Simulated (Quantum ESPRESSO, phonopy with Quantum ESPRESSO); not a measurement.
# Grüneisen parameters and expansion of AgBr (Fm-3m), part 6 of 8

Which modes of AgBr drive its thermal expansion?

Measurements to reproduce:
- volume expansion coefficient 102.3 1e-6/K near room temperature (given in “Descriptors for thermal expansion in solids”, 2017, arXiv:1701.03966)

Quantum ESPRESSO 7.5; DFT LDA, scalar-relativistic, plane waves, GBRV ultrasoft pseudopotentials.

So far. Step 5 (Born charges and dielectric tensor): The Born charges sum to zero within 0.0018 e; the rest is removed before use. Acoustic frequencies in this log differ from zero by the error of the sum rule, which ph.x does not impose. Step 6 (Forces on a displaced cell): At this level the gap is 0.38 eV on the k-mesh of the self-consistent run, which can miss the band edges.

The database entry behind the starting cell differs from later determinations by our own check (about 0.6 % short of the room-temperature cell), so it need not match the best structure at ambient conditions.

## Step 8: Phonons, V/V0 1

This step: DFT LDA, scalar-relativistic, plane waves, GBRV ultrasoft pseudopotentials (phonopy with Quantum ESPRESSO 4.10.0 / 7.5).

Run time: 2.2 min. Hardware: 8 threads of AMD EPYC 7B13 (Zen 3), shared host.

This step gave:

```yaml
point_group: m-3m
highest_frequency: 151.7 cm⁻¹
debye_temperature_from_the_second_moment: 172 K
lowest_frequency_on_the_path: 0 cm⁻¹
zero_point_energy: 0.0313 eV/cell
gamma_frequencies: 0, 0, 0, 101.6, 101.6, 101.6 cm⁻¹ (negative: imaginary)
```

Phonopy, LO-TO term from ph.x's tensors. Phonon branches along the path, in cm⁻¹:

| point | branch 1 | branch 2 | branch 3 | branch 4 | branch 5 | branch 6 |
| --- | --- | --- | --- | --- | --- | --- |
| Γ | 0 | 0 | 0 | 102 | 102 | 136 |
| X | 30 | 30 | 50 | 127 | 127 | 152 |
| U | 35 | 45 | 68 | 111 | 130 | 142 |
| jump to K | 35 | 45 | 68 | 111 | 130 | 142 |
| Γ | 0 | 0 | 0 | 102 | 102 | 136 |
| L | 48 | 48 | 76 | 76 | 107 | 146 |
| W | 41 | 41 | 79 | 103 | 137 | 137 |
| X | 30 | 30 | 50 | 127 | 127 | 152 |

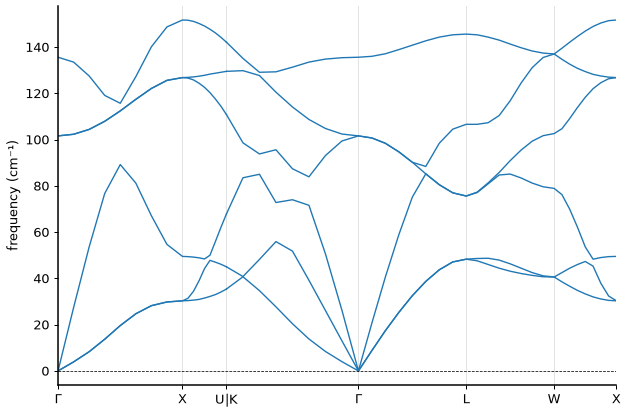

Phonon branches along the path.

Harmonic. Thermo, by row:

| T (K) | F_vib (meV/atom) | S (J/mol-atom/K) | C_V (J/mol-atom/K) |
| --- | --- | --- | --- |
| 0 | 15.65 | 0 | 0 |
| 50 | 13.18 | 12.15 | 15.6 |
| 100 | 3.26 | 25.33 | 21.71 |
| 150 | -12.38 | 34.51 | 23.39 |
| 200 | -32.11 | 41.34 | 24.05 |
| 250 | -54.98 | 46.75 | 24.36 |
| 300 | -80.4 | 51.21 | 24.54 |
| 350 | -107.9 | 55 | 24.64 |
| 400 | -137.3 | 58.29 | 24.71 |
| 450 | -168.3 | 61.2 | 24.76 |
| 500 | -200.7 | 63.82 | 24.79 |
| 550 | -234.4 | 66.18 | 24.82 |
| 600 | -269.2 | 68.34 | 24.84 |
| 650 | -305.2 | 70.33 | 24.85 |
| 700 | -342.1 | 72.17 | 24.86 |
| 750 | -380 | 73.89 | 24.87 |
| 800 | -418.7 | 75.49 | 24.88 |
| 850 | -458.2 | 77 | 24.89 |
| 900 | -498.5 | 78.42 | 24.89 |
| 950 | -539.5 | 79.77 | 24.9 |
| 1000 | -581.1 | 81.05 | 24.9 |

Phonopy on the run's constants, 17x17x17 mesh, Gaussian sigma 2.0 cm⁻¹. Modes against wavenumber; read off at these points; values in 1/cm⁻¹/cell:

| wavenumber (cm⁻¹) | Ag | Br |
| --- | --- | --- |
| -10.0 | 0 | 0 |
| 0.0 | 1.4e-4 | 1.1e-4 |
| 10.0 | 0.00286 | 0.00228 |
| 20.0 | 0.00914 | 0.00754 |
| 30.0 | 0.0309 | 0.0215 |
| 33.1 | 0.0377 | 0.0259 |
| 40.0 | 0.0348 | 0.0280 |
| 50.0 | 0.0293 | 0.0317 |
| 51.9 | 0.0258 | 0.0319 |
| 60.0 | 0.0107 | 0.00852 |
| 70.0 | 0.0259 | 0.00490 |
| 74.0 | 0.0418 | 0.00825 |
| 80.0 | 0.0358 | 0.00893 |
| 90.0 | 0.0201 | 0.0104 |
| 96.1 | 0.0307 | 0.0180 |
| 100.0 | 0.0275 | 0.0237 |
| 110.0 | 0.0229 | 0.0239 |
| 120.0 | 0.0142 | 0.0235 |
| 130.0 | 0.0127 | 0.0407 |
| 140.0 | 0.0126 | 0.0652 |
| 150.0 | 0.00123 | 0.00449 |
| 160.0 | 0 | 0 |

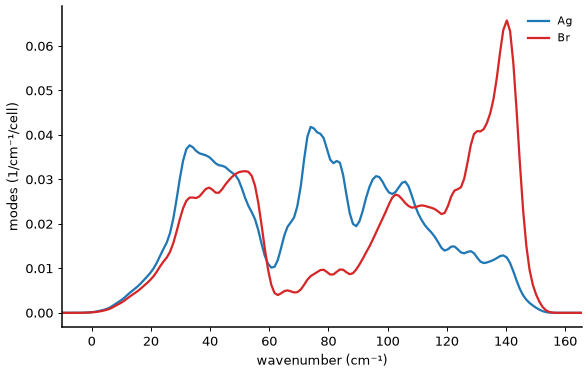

Modes against wavenumber.

No LO-TO term. Modes at Γ, with each element's share of the kinetic energy:

| mode | frequency (cm⁻¹) | symmetry | Ag % | Br % |
| --- | --- | --- | --- | --- |
| 1 | 0.0 | T1u | 57 | 43 |
| 2 | 0.0 | T1u | 57 | 43 |
| 3 | 0.0 | T1u | 57 | 43 |
| 4 | 101.6 | T1u | 43 | 57 |
| 5 | 101.6 | T1u | 43 | 57 |
| 6 | 101.6 | T1u | 43 | 57 |

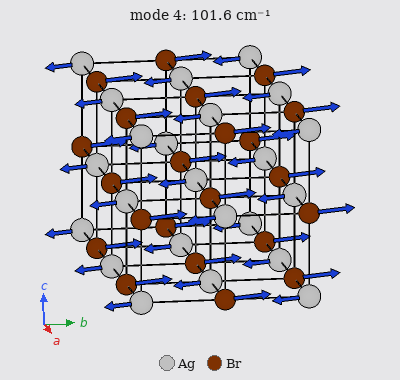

Displacement patterns of mode 4 at Γ; arrows are exaggerated. 2×1×1 conventional cells are drawn. Some periodic images of atoms are drawn too.

No mode is imaginary beyond numerical noise along the path.

The time given is that of the 2 pw.x runs on displaced cells behind this step.

## Step 9: Self-consistent run, V/V0 1.02

A tight ground state at this cell gives the energy of this member; its pressure is the stress at this cutoff, which can carry an offset from the finite basis.

This step: DFT LDA, scalar-relativistic, plane waves, GBRV ultrasoft pseudopotentials (Quantum ESPRESSO 7.5).

System of this step: AgBr. The structure is cubic, space group Fm-3m (No. 225). Conventional cell: a = 5.605 Å, b = 5.605 Å, c = 5.605 Å, α = 90.00°, β = 90.00°, γ = 90.00°. Ag has 6 Br at 2.80 Å nearest. Nearest to Br lie 6 Ag at 2.80 Å. Farther neighbours and most contacts between anions are not listed.

scf.in reads:

```
 &control
    calculation='scf',
    prefix='x',
    outdir='./tmp',
    pseudo_dir='./pseudo',
    tprnfor=.true.,
    tstress=.true.,
 /
 &system
    ibrav=0,
    nat=2,
    ntyp=2,
    ecutwfc=40.0,
    ecutrho=240.0,
    occupations='fixed',
    nbnd=15,
 /
 &electrons
    conv_thr=1.0d-12,
    mixing_beta=0.7,
    electron_maxstep=100,
 /
ATOMIC_SPECIES
 Ag    107.8682  Ag.upf
 Br     79.9040  Br.upf
CELL_PARAMETERS angstrom
     0.000000000    2.802360094    2.802360094
     2.802360094    0.000000000    2.802360094
     2.802360094    2.802360094    0.000000000
ATOMIC_POSITIONS crystal
 Ag     0.000000000   0.000000000   0.000000000
 Br     0.500000000   0.500000000   0.500000000
K_POINTS automatic
 10 10 10 0 0 0
```

Launch:

```bash
$ OMP_NUM_THREADS=1 mpirun -n 8 pw.x -nk 8 -in scf.in > scf.out
```

Output:

```text
[banner, memory and clock lines left out]
Program PWSCF v.7.5

     Message from routine setup:
     using ibrav=0 with symmetry is DISCOURAGED, use correct ibrav instead

     G-vector sticks info

     bravais-lattice index     =            0
     lattice parameter (alat)  =       7.4892  a.u.
     unit-cell volume          =     297.0287 (a.u.)^3
     number of atoms/cell      =            2
     number of atomic types    =            2
     number of electrons       =        26.00
[...]
atom    2 type  2   force =     0.00000000    0.00000000    0.00000000

     Total force =     0.000000     Total SCF correction =     0.000000

     Computing stress (Cartesian axis) and pressure

          total   stress  (Ry/bohr**3)                   (kbar)     P=      -12.86
  -0.00008740  -0.00000000  -0.00000000          -12.86       -0.00       -0.00
  -0.00000000  -0.00008740  -0.00000000           -0.00      -12.86       -0.00
  -0.00000000  -0.00000000  -0.00008740           -0.00       -0.00      -12.86

     XML data file, charge density, pseudopotentials, collected wavefunctions
[key lines of the parts left out:]
!    total energy              =    -342.30058851 Ry
convergence has been achieved in  12 iterations
```

Run time: 4 s. Hardware: 8 MPI ranks; 30 s of CPU time.

At this level the gap is 0.37 eV on the k-mesh of the self-consistent run, which can miss the band edges.

## Step 10: Born charges and dielectric tensor

In a polar crystal the Born charges and ε∞ give the long-range dipole term that a finite supercell misses. They are those of this k-mesh and were not tested on a denser one; where the gap is small they converge slowly, and the LO modes with them.

ph.in reads:

```
phonons
 &inputph
    prefix='x',
    outdir='./tmp',
    fildyn='x.dyn',
    tr2_ph=1.0d-18,
    epsil=.true.,
 /
0.000000000 0.000000000 0.000000000
```

scf.in is that of step 9.

Launch:

```bash
$ OMP_NUM_THREADS=1 mpirun -n 8 ph.x -nk 8 -in ph.in > ph.out
```

Output:

```text
[banner, memory and clock lines left out]
Program PHONON v.7.5

     ./tmp/x.save/

     IMPORTANT: XC functional enforced from input :
     Exchange-correlation= PZ
                           (   1   1   0   0   0   0   0)
     Any further DFT definition will be discarded
     Please, verify this is what you really want

     G-vector sticks info

     Check: negative core charge=   -0.000001
     Reading collected, re-writing distributed wavefunctions in ./tmp/

     Number and degeneracy of irreps per q-point
       N         xq(1)         xq(2)         xq(3)   N irreps
[...]
freq (    1) =      -0.158783 [THz] =      -5.296434 [cm-1]
     freq (    2) =      -0.158783 [THz] =      -5.296434 [cm-1]
     freq (    3) =      -0.158783 [THz] =      -5.296434 [cm-1]
     freq (    4) =       2.816475 [THz] =      93.947483 [cm-1]
     freq (    5) =       2.816475 [THz] =      93.947483 [cm-1]
     freq (    6) =       2.816475 [THz] =      93.947483 [cm-1]
 **************************************************************************

     Mode symmetry, O_h (m-3m)  point group:

     freq (   1-   3) =         -5.3  [cm-1]   --> T_1u G_15  G_4- I
     freq (   4-   6) =         93.9  [cm-1]   --> T_1u G_15  G_4- I
```

Run time: 59 s. Hardware: 8 MPI ranks.

ε∞:

```
6.87 0.00 0.00
0.00 6.87 0.00
0.00 0.00 6.87
```

The Born charges sum to zero within 0.0014 e; the rest is removed before use. Acoustic frequencies in this log differ from zero by the error of the sum rule, which ph.x does not impose.

## Step 11: Forces on a displaced cell

One atom (for the harmonic constants) or a pair of atoms (for the cubic ones) is moved by a few hundredths of an ångström; the forces on all atoms give a column of force constants. The threshold is tight because the forces are small.

System of this step: AgBr. Symmetry: Imm2, No. 44, orthorhombic system. The conventional cell has a = 7.926 Å, b = 11.209 Å, c = 7.926 Å, α = 90.00°, β = 90.00°, γ = 90.00°. Nearest to Ag lie 6 Br at 2.79 to 2.82 Å. Ag has 6 Br at 2.80 Å nearest. Nearest to Ag lie 6 Br at 2.80 Å. Nearest to Br lie 6 Ag at 2.80 Å. Farther neighbours and most contacts between anions are not listed.

disp-00001.in reads:

```
 &control
    calculation='scf',
    prefix='x',
    outdir='./tmp',
    pseudo_dir='./pseudo',
    tprnfor=.true.,
    disk_io='none',
 /
 &system
    ibrav=0,
    nat=16,
    ntyp=2,
    ecutwfc=40.0,
    ecutrho=240.0,
    occupations='fixed',
    nbnd=106,
 /
 &electrons
    conv_thr=1.0d-11,
    mixing_beta=0.7,
    electron_maxstep=100,
 /
ATOMIC_SPECIES
 Ag    107.8682  Ag.upf
 Br     79.9040  Br.upf
CELL_PARAMETERS angstrom
     0.000000000    5.604720189    5.604720189
     5.604720189    0.000000000    5.604720189
     5.604720189    5.604720189    0.000000000
ATOMIC_POSITIONS crystal
 Ag     0.002523255   0.000000000   0.000000000
 Ag     0.500000000   0.000000000   0.000000000
 Ag     0.000000000   0.500000000   0.000000000
 Ag     0.500000000   0.500000000   0.000000000
 Ag     0.000000000   0.000000000   0.500000000
 Ag     0.500000000   0.000000000   0.500000000
 Ag     0.000000000   0.500000000   0.500000000
 Ag     0.500000000   0.500000000   0.500000000
 Br     0.250000000   0.250000000   0.250000000
 Br     0.750000000   0.250000000   0.250000000
 Br     0.250000000   0.750000000   0.250000000
 Br     0.750000000   0.750000000   0.250000000
 Br     0.250000000   0.250000000   0.750000000
 Br     0.750000000   0.250000000   0.750000000
 Br     0.250000000   0.750000000   0.750000000
 Br     0.750000000   0.750000000   0.750000000
K_POINTS automatic
 4 4 4 0 0 0
```

Launch:

```bash
$ OMP_NUM_THREADS=1 mpirun -n 4 pw.x -nk 4 -in disp-00001.in > disp-00001.out
```

Output:

```text
[banner, memory and clock lines left out]
Program PWSCF v.7.5

     Message from routine setup:
     using ibrav=0 with symmetry is DISCOURAGED, use correct ibrav instead

     G-vector sticks info

     bravais-lattice index     =            0
     lattice parameter (alat)  =      14.9785  a.u.
     unit-cell volume          =    2376.2296 (a.u.)^3
     number of atoms/cell      =           16
     number of atomic types    =            2
     number of electrons       =       208.00
[...]
atom    1 type  1   force =    -0.00000000   -0.00127906   -0.00127906
     atom    2 type  1   force =    -0.00000000    0.00026176    0.00026176
     atom    3 type  1   force =     0.00019923   -0.00000806    0.00006262
[...]
atom   15 type  2   force =    -0.00000333   -0.00006545   -0.00006545
     atom   16 type  2   force =     0.00000053   -0.00000800   -0.00000800

     Total force =     0.002229     Total SCF correction =     0.000007
     Message from routine punch:
     Nothing written, as per user request (disk_io='none')
[key lines of the parts left out:]
!    total energy              =   -2738.40450989 Ry
convergence has been achieved in  13 iterations
```

Run time: 2.8 min. Hardware: 4 MPI ranks.

## Step 12: Phonons, V/V0 1.02

This step: DFT LDA, scalar-relativistic, plane waves, GBRV ultrasoft pseudopotentials (phonopy with Quantum ESPRESSO 4.10.0 / 7.5).

Elapsed: 2.8 min, on 8 threads.

No mode is imaginary beyond numerical noise along the path. The highest zone-centre mode (no LO–TO term) moved by -7.4 % for a volume change of +2.0 %.

The time given is that of the 2 pw.x runs on displaced cells behind this step.

## Step 13: Self-consistent run, V/V0 0.98

A tight ground state at this cell gives the energy of this member; its pressure is the stress at this cutoff, which can carry an offset from the finite basis.

This step: DFT LDA, scalar-relativistic, plane waves, GBRV ultrasoft pseudopotentials (Quantum ESPRESSO 7.5).

System of this step: AgBr. Symmetry: Fm-3m, No. 225, cubic system. Conventional cell: a = 5.530 Å, b = 5.530 Å, c = 5.530 Å, α = 90.00°, β = 90.00°, γ = 90.00°. Ag has 6 Br at 2.77 Å nearest. Nearest to Br lie 6 Ag at 2.77 Å. Farther neighbours and most contacts between anions are not listed.

scf.in, as its differences from that of step 10:

```diff
@@ -26,5 +26,5 @@
 CELL_PARAMETERS angstrom
-     0.000000000    2.802360094    2.802360094
-     2.802360094    0.000000000    2.802360094
-     2.802360094    2.802360094    0.000000000
+     0.000000000    2.765238371    2.765238371
+     2.765238371    0.000000000    2.765238371
+     2.765238371    2.765238371    0.000000000
 ATOMIC_POSITIONS crystal
```

Launch:

```bash
$ OMP_NUM_THREADS=1 mpirun -n 8 pw.x -nk 8 -in scf.in > scf.out
```

Output:

```text
[banner, memory and clock lines left out]
Program PWSCF v.7.5

     Message from routine setup:
     using ibrav=0 with symmetry is DISCOURAGED, use correct ibrav instead

     G-vector sticks info

     bravais-lattice index     =            0
     lattice parameter (alat)  =       7.3900  a.u.
     unit-cell volume          =     285.3805 (a.u.)^3
     number of atoms/cell      =            2
     number of atomic types    =            2
     number of electrons       =        26.00
[...]
atom    2 type  2   force =     0.00000000   -0.00000000   -0.00000000

     Total force =     0.000000     Total SCF correction =     0.000000

     Computing stress (Cartesian axis) and pressure

          total   stress  (Ry/bohr**3)                   (kbar)     P=       13.83
   0.00009401  -0.00000000  -0.00000000           13.83       -0.00       -0.00
  -0.00000000   0.00009401   0.00000000           -0.00       13.83        0.00
  -0.00000000   0.00000000   0.00009401           -0.00        0.00       13.83

     XML data file, charge density, pseudopotentials, collected wavefunctions
[key lines of the parts left out:]
!    total energy              =    -342.29998014 Ry
convergence has been achieved in  10 iterations
```

Run time: 3.4 s. Hardware: 8 MPI ranks.

The run ends at a pressure of 1.38 GPa.

## Step 14: Zone-centre response

In a polar crystal the Born charges and ε∞ give the long-range dipole term that a finite supercell misses. They are those of this k-mesh and were not tested on a denser one; where the gap is small they converge slowly, and the LO modes with them.

ph.in is that of step 10.

scf.in is that of step 13.

Launch:

```bash
$ OMP_NUM_THREADS=1 mpirun -n 8 ph.x -nk 8 -in ph.in > ph.out
```

Output:

```text
[banner, memory and clock lines left out]
Program PHONON v.7.5

     ./tmp/x.save/

     IMPORTANT: XC functional enforced from input :
     Exchange-correlation= PZ
                           (   1   1   0   0   0   0   0)
     Any further DFT definition will be discarded
     Please, verify this is what you really want

     G-vector sticks info

     Check: negative core charge=   -0.000001
     Reading collected, re-writing distributed wavefunctions in ./tmp/

     Number and degeneracy of irreps per q-point
       N         xq(1)         xq(2)         xq(3)   N irreps
[...]
freq (    1) =      -0.185412 [THz] =      -6.184690 [cm-1]
     freq (    2) =      -0.185412 [THz] =      -6.184690 [cm-1]
     freq (    3) =      -0.185412 [THz] =      -6.184690 [cm-1]
     freq (    4) =       3.269791 [THz] =     109.068498 [cm-1]
     freq (    5) =       3.269791 [THz] =     109.068498 [cm-1]
     freq (    6) =       3.269791 [THz] =     109.068498 [cm-1]
 **************************************************************************

     Mode symmetry, O_h (m-3m)  point group:

     freq (   1-   3) =         -6.2  [cm-1]   --> T_1u G_15  G_4- I
     freq (   4-   6) =        109.1  [cm-1]   --> T_1u G_15  G_4- I
```

Elapsed: 52 s, on 8 MPI ranks; 6.9 min of CPU time.

The Born charges sum to zero within 0.0020 e; the rest is removed before use. Acoustic frequencies in this log differ from zero by the error of the sum rule, which ph.x does not impose.

## Step 15: A displaced supercell

One atom (for the harmonic constants) or a pair of atoms (for the cubic ones) is moved by a few hundredths of an ångström; the forces on all atoms give a column of force constants. The threshold is tight because the forces are small.

System of this step: AgBr. It takes space group Imm2 (No. 44, orthorhombic). Conventional cell: a = 7.821 Å, b = 11.061 Å, c = 7.821 Å, α = 90.00°, β = 90.00°, γ = 90.00°. Nearest to Ag lie 6 Br at 2.75 to 2.78 Å. Nearest to Ag lie 6 Br at 2.77 Å. Br has 6 Ag at 2.77 Å nearest. Farther neighbours and most contacts between anions are not listed.

disp-00001.in, as its differences from that of step 11:

```diff
@@ -26,7 +26,7 @@
 CELL_PARAMETERS angstrom
-     0.000000000    5.604720189    5.604720189
-     5.604720189    0.000000000    5.604720189
-     5.604720189    5.604720189    0.000000000
+     0.000000000    5.530476742    5.530476742
+     5.530476742    0.000000000    5.530476742
+     5.530476742    5.530476742    0.000000000
 ATOMIC_POSITIONS crystal
- Ag     0.002523255   0.000000000   0.000000000
+ Ag     0.002557128   0.000000000   0.000000000
  Ag     0.500000000   0.000000000   0.000000000
```

Launch:

```bash
$ OMP_NUM_THREADS=1 mpirun -n 4 pw.x -nk 4 -in disp-00001.in > disp-00001.out
```

Output:

```text
[banner, memory and clock lines left out]
Program PWSCF v.7.5

     Message from routine setup:
     using ibrav=0 with symmetry is DISCOURAGED, use correct ibrav instead

     G-vector sticks info

     bravais-lattice index     =            0
     lattice parameter (alat)  =      14.7801  a.u.
     unit-cell volume          =    2283.0441 (a.u.)^3
     number of atoms/cell      =           16
     number of atomic types    =            2
     number of electrons       =       208.00
[...]
atom    1 type  1   force =     0.00000000   -0.00161006   -0.00161006
     atom    2 type  1   force =     0.00000000    0.00028769    0.00028769
     atom    3 type  1   force =     0.00021203   -0.00000996    0.00007566
[...]
atom   15 type  2   force =    -0.00000165   -0.00009476   -0.00009476
     atom   16 type  2   force =     0.00000105   -0.00000784   -0.00000784

     Total force =     0.002832     Total SCF correction =     0.000009
     Message from routine punch:
     Nothing written, as per user request (disk_io='none')
[key lines of the parts left out:]
!    total energy              =   -2738.39964632 Ry
convergence has been achieved in  13 iterations
```

Run time: 2.2 min. Hardware: 4 MPI ranks.

## Step 16: Phonons, V/V0 0.98

This step: DFT LDA, scalar-relativistic, plane waves, GBRV ultrasoft pseudopotentials (phonopy with Quantum ESPRESSO 4.10.0 / 7.5).

Run time: 2.2 min. Hardware: 8 threads; 18 min of CPU time.

No mode is imaginary beyond numerical noise along the path. The highest zone-centre mode (no LO–TO term) moved by +7.5 % for a volume change of -2.0 %.

The time given is that of the 2 pw.x runs on displaced cells behind this step.

(Part 6 of 8 ends here.)

[Logs are printed without paths, hosts, clocks, repeated set-up lines and the standing remarks that a program may print on its own settings, such as how far it seeks lower states.]

[Hosts, paths, dates, database ids (printed as entryN), source tags and the programs' standing remarks are cut or masked in the printed files.]

[A step with changed settings may run another functional than the one named; its input shows which.]

[Of the runs on displaced cells, only some may be shown.]
